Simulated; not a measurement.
# Ta₂O₅: crystal structure

Ta₂O₅ in the orthorhombic space group Cmmm, with a = 3.839 Å, b = 13.002 Å and c = 3.859 Å. Cell and atoms were relaxed with PBEsol.

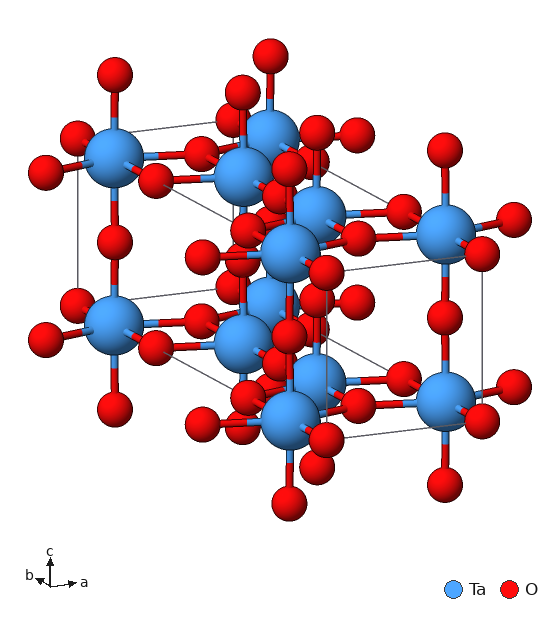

The frame is the conventional cell. Atoms beyond the cell are drawn where they complete the neighbours of those inside.

Around each Ta lie six O, five at 1.90–1.99 Å and one at 2.20 Å. Taken together, the bonds run through the whole crystal in three dimensions.

The conventional cell holds 2 formula units in 192.6 Å³, which makes a density of 7.62 g/cm³. The structure is taken as given: this run doesn't tell whether it is the form that the compound takes at room conditions.

Run time: 6.4 s on 8 threads of Arm Neoverse V1, shared host (cell relaxation, PBEsol, Ta2O5, 7 atoms, k-mesh 6×6×4, cutoff 600 eV).
